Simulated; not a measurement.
# MoPbO₄: single-point calculation

MoPbO₄ (F-43m, 6 atoms in the cell), computed with DFT PBE, scalar-relativistic, plane waves, PAW, no spin polarisation.

The structure was made by a generator, so it may or may not be a known phase.

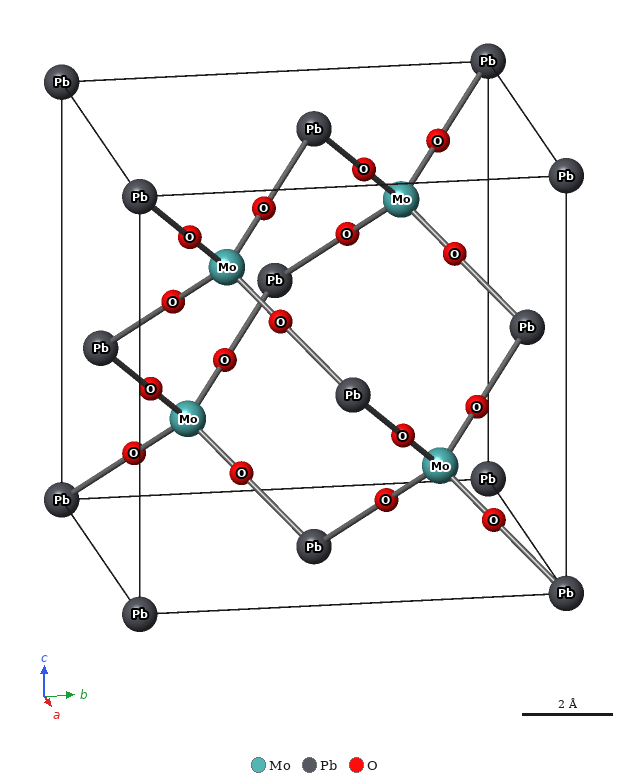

The structure (ball-and-stick view of the cell 4 times as large as that of the calculation, set on its symmetry axes, seen slightly off an axis). Near neighbours in the crystal (not all of them lie inside the picture): Mo has 4 O at 1.78 Å; Pb has 4 O at 2.40 Å; O has 1 Mo at 1.78 Å and 1 Pb at 2.40 Å.

The input:
```yaml
crystal:
  lattice:
    - [0.0, 4.8212619001, 4.8212619001]
    - [4.8212619001, 0.0, 4.8212619001]
    - [4.8212619001, 4.8212619001, 0.0]
  atoms:
    - { symbol: Mo, position: [0.75, 0.75, 0.75] }
    - { symbol: Pb, position: [0.0, 0.0, 0.0] }
    - { symbol: O, position: [0.8563625401, 0.4309123796, 0.8563625401] }
    - { symbol: O, position: [0.4309123796, 0.8563625401, 0.8563625401] }
    - { symbol: O, position: [0.8563625401, 0.8563625401, 0.4309123796] }
    - { symbol: O, position: [0.8563625401, 0.8563625401, 0.8563625401] }
basis:
  ecutwfc: 420
kpoints:
  mp_grid: { grid: [4, 4, 4] }
hamiltonian:
  xc: pbe
scf:
  occupations: { method: gaussian, width: 0.02 }
output:
  forces: false
  stress: false
  eigenvalues: true
  eigenstates:
    kpoints:
      - [0.0, 0.0, 0.0]
      - [0.0, 0.015346553, 0.015346553]
      - [0.0, -0.015346553, -0.015346553]
      - [0.015346553, 0.0, 0.015346553]
      - [-0.015346553, 0.0, -0.015346553]
      - [0.015346553, 0.015346553, 0.0]
      - [-0.015346553, -0.015346553, 0.0]
      - [0.010851652, 0.010851652, 0.021703304]
      - [-0.010851652, -0.010851652, -0.021703304]
      - [0.010851652, 0.021703304, 0.010851652]
      - [-0.010851652, -0.021703304, -0.010851652]
      - [0.021703304, 0.010851652, 0.010851652]
      - [-0.021703304, -0.010851652, -0.010851652]
      - [0.017720673, 0.017720673, 0.017720673]
      - [-0.017720673, -0.017720673, -0.017720673]
      - [0.25, -0.5, -0.25]
      - [0.25, -0.484653447, -0.234653447]
      - [0.25, -0.515346553, -0.265346553]
      - [0.265346553, -0.5, -0.234653447]
      - [0.234653447, -0.5, -0.265346553]
      - [0.265346553, -0.484653447, -0.25]
      - [0.234653447, -0.515346553, -0.25]
      - [0.260851652, -0.489148348, -0.228296696]
      - [0.239148348, -0.510851652, -0.271703304]
      - [0.260851652, -0.478296696, -0.239148348]
      - [0.239148348, -0.521703304, -0.260851652]
      - [0.271703304, -0.489148348, -0.239148348]
      - [0.228296696, -0.510851652, -0.260851652]
      - [0.267720673, -0.482279327, -0.232279327]
      - [0.232279327, -0.517720673, -0.267720673]
    e_range: [-5.24111, 5.24111]
checkpoint:
  read: start.run
  write: ck
  compress: false
  write_wavefunctions: false
  write_every: 100000
```

Command:
```bash
dft run input.yaml --threads 1 --pin off --max-ram 2560MiB --backend cpu --events-out ev --progress --plain --runs-dir out
```

The program's output:
```
Warning: checkpoint.read: basis.xc_grid differs: saved 2, current 1 (points along each axis for each point of the dense box; where the key is left out runs that use forces, runs that use the stress, dielectric runs by a finite field, finite-displacement phonons, runs of phonons.displacement_patterns under a GGA or a meta-GGA, phonons by method: dfpt, dielectric runs by the response, runs on support functions, runs on PAW files under a meta-GGA or a hybrid on one, runs at kind: all_electron or under a hybrid on a GGA, runs under a text's formulas of a gradient, and runs on PAW files that evaluate rPW86 or Becke's exchange or LYP's correlation can take a finer level, which can go by the root key accuracy; a number is taken as typed: the saved number, typed, holds this deck to the state's level, where the deck is accepted there); the SCF iterates at this deck's level from the saved density; a trajectory continued from that state goes on on another energy surface; basis.xc_grid: 2, typed and accepted, keeps it on the saved one
Engine: dft, x86_64-unknown-linux-gnu
Pseudopotentials: kind: paw
Pseudopotential: Mo, paw, valence charge 14, recommended cutoff 420 eV (normal), Mo.paw
Pseudopotential: Pb, paw, valence charge 14, recommended cutoff 420 eV (normal), Pb.paw
Pseudopotential: O, paw, valence charge 6, recommended cutoff 420 eV (normal), O.paw
Functional definition: PBE
  parameter kappa = 0.804
  parameter beta = 0.06672455060314922
  exchange = pbe_x(kappa = kappa, mu = beta*pi^2/3)
  correlation = pbe_c(beta = beta)
Crystal: 6 atoms, lattice volume = 224.136 Å³
Basis set: ecut = 420 eV, 4381 PW (Γ)
Bands: 32, of which v1, the nominal top of the filled ones, is band 26 counted from 1 (25 counted from 0)
Symmetry: 24 space group operations
Space group: F-43m (ITA 216), of the structure as read, at distance tolerance 6.1e-5 Å
k-points: 8 of 64 (time reversal used)
Non-local potential: Mo, projectors of the file, l = 0: 3, l = 1: 2, l = 2: 2, l = 3: 1
Non-local potential: Pb, projectors of the file, l = 0: 2, l = 1: 2, l = 2: 2, l = 3: 2
Non-local potential: O, projectors of the file, l = 0: 2, l = 1: 2, l = 2: 1
PAW form: soft (Blöchl's): semilocal exchange-correlation on the pseudo side does not see the compensation charge
PAW one-centre angular grid: Mo, 590 points (default); XC on 64 Gauss nodes
PAW one-centre angular grid: Pb, 590 points (default); XC on 64 Gauss nodes
PAW one-centre angular grid: O, 110 points (default); XC on 64 Gauss nodes
Initial density: read from a saved state, or passed on in memory by an earlier SCF of this step, an earlier step, the calling program or the single point that the run made first
Initial wavefunctions: pseudopotential atomic-orbital guess
Functional: x = pbe(κ = 0.804, μ = 0.2195149727645171), c = pbe(β = 0.06672455060314922)
iter 1 solved again at ethr=1.62e-7 eV; its pass at ethr=3.10e-3 eV (dr2=8.45e-5 eV) is discarded
SCF iter   1: F=—  HF=-19132.901418 eV  |F-HF|=—  |Δ(HF+E_count)|=         —  Δρ=2.94e-6  dr2=2.82e-8  ethr=1.62e-7  ⟨swp⟩=3.0  Hψ=1896  notcnv=0
eigensolver tolerance schedule: the retry pair's looser diagonalisation over-reported the residual by 2994.89 of it (diagonalisation noise at 0.19 of the residual, at the tolerance the schedule requests for it); recorded, not acted on — ethr = c·dr2/N_el stays at c = 1.0e-1
preconditioner: auto → Resta (q_TF=auto, 2.139 Å⁻¹)  ε∞=2.7  [insulator: Δε(μ)=3.741 eV  Ē_g=12.613 eV  σ=0.020 eV  W_gap=1.00  n_scr=26 (ndim 8)  ℏωp=16.5 eV  f_vac=0.518  D(μ)=0.00/eV (n_scr^D=0)  ε∞_Penn≈2.7  vacuum switching on, ρ_ref=1.2e-2 e/Å³]
SCF iter   2: F=-19132.901418 eV  HF=-19132.901418 eV  |F-HF|=1.55e-9  |Δ(HF+E_count)|=   3.56e-8  Δρ=1.86e-6  dr2=8.65e-9  ethr=5.42e-11  ⟨swp⟩=5.2  Hψ=810  notcnv=0
SCF 1 converged in 2 iterations: F = -19132.901418 eV  dr2 = 8.65e-9
  greatest PAW one-centre occupation: 0.999 electrons in one spin orbital (limit 2), on the Mo atom at site 0 (counted from 0), in its partial waves of l = 0
NSCF: frozen V_eff on 30 k-points
SCF converged after 2 iterations
Free energy (F): -19132.901418 eV
Harris-Foulkes:  -19132.901418 eV  (|F-HF|=1.55e-9)
Internal energy: -19132.901418 eV  (E = F + TS)
E sigma→0 (E₀):  -19132.901418 eV
Fermi energy:    0.558172 eV
--- Per-component energies (eV) ---
  E_band       = -731.845601
  E_kinetic    = 1418.179403
  E_local      = -7787.332041  (includes V_loc(G=0)·N_el)
  E_nonlocal   = 682.714028
  E_hartree    = 3149.934586
  E_xc         = -695.782996
  E_vxc        = -732.241486  (∫ρ·V_xc dr)
  E_paw        = -14233.688869  (= ΣΔE_a)
  E_vpaw       = -613.050714  (= ΣTr[D̂ρ^β])
  E_aug_tail   = 0.009944  (compensation charges beyond the density's cutoff)
  E_ewald      = -1666.935473
  E_smearing   = -0.000000  (= −TS)
  E_closure    = 0.000000  (closes the sum)
  Σ components = -19132.901418   (vs F -19132.901418, Δ=0.00e0)
--- Band table (eV; the first three rows and the last of 8) ---
  k-point 0: bands = ["-61.8923", "-36.1896", "-36.1896", "-36.1896", "-17.5423", "-17.3032", "-17.3032", "-17.3032", "-16.1707", "-16.1707", "-15.9346", "-15.9346", "-15.9346", "-7.6240", "-4.9248", "-4.9248", "-4.9248", "-4.3270", "-4.3270", "-2.7946", "-2.7946", "-2.7946", "-1.7334", "-1.7334", "-1.7334", "-1.3123", "3.0527", "3.0527", "4.0376", "4.3832", "4.3832", "4.3832"]
  k-point 1: bands = ["-61.8923", "-36.1896", "-36.1896", "-36.1896", "-17.5755", "-17.3035", "-17.3035", "-17.2512", "-16.1707", "-16.1707", "-15.9568", "-15.9339", "-15.9339", "-7.6804", "-4.9684", "-4.9684", "-4.7334", "-4.3264", "-4.3264", "-2.8434", "-2.6722", "-2.6722", "-1.7855", "-1.7855", "-1.7329", "-1.4193", "2.9616", "2.9616", "3.6415", "4.2106", "4.2106", "4.6284"]
  k-point 2: bands = ["-61.8923", "-36.1896", "-36.1896", "-36.1896", "-17.6006", "-17.3038", "-17.3038", "-17.2064", "-16.1706", "-16.1706", "-15.9798", "-15.9331", "-15.9331", "-7.7324", "-5.0090", "-5.0090", "-4.5261", "-4.3265", "-4.3265", "-2.9073", "-2.5322", "-2.5322", "-1.8570", "-1.8570", "-1.7325", "-1.5318", "2.8620", "2.8620", "3.3986", "4.1183", "4.1183", "5.0180"]
  k-point 7: bands = ["-61.8923", "-36.1896", "-36.1896", "-36.1896", "-17.6147", "-17.3044", "-17.3044", "-17.1777", "-16.1707", "-16.1706", "-15.9976", "-15.9318", "-15.9317", "-7.7631", "-5.1023", "-5.0948", "-4.3342", "-4.3303", "-3.8979", "-3.5172", "-2.4177", "-2.3348", "-1.8831", "-1.8538", "-1.8044", "-1.4781", "2.4288", "2.9849", "3.3915", "3.8716", "4.3310", "5.2434"]
```

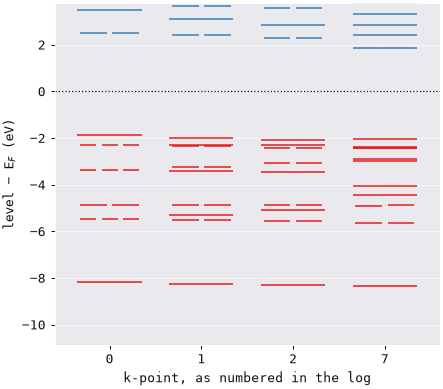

Kohn–Sham levels near the Fermi level (dotted) at the few k-points that the log prints; levels within 0.02 eV of each other stand side by side. Among these points the highest filled and lowest empty levels are 3.74 eV apart, which is the gap on the mesh.

Summary:

| quantity | value |
| --- | --- |
| outcome | converged |
| space group (tolerance 0.01 Å) | F-43m (216) |
| electrons treated | 52 |
| free energy | −19132.9014 eV |
| Fermi energy | 0.558 eV |
| gap on the k-point mesh | 3.74 eV |
| hardware | 1 thread of AMD EPYC (Zen 3), 192 GiB of memory available, shared host |
| wall time | 19 s |
| peak memory | 0.49 GiB |

Remarks:

Spin–orbit coupling is left out, which matters for Pb.
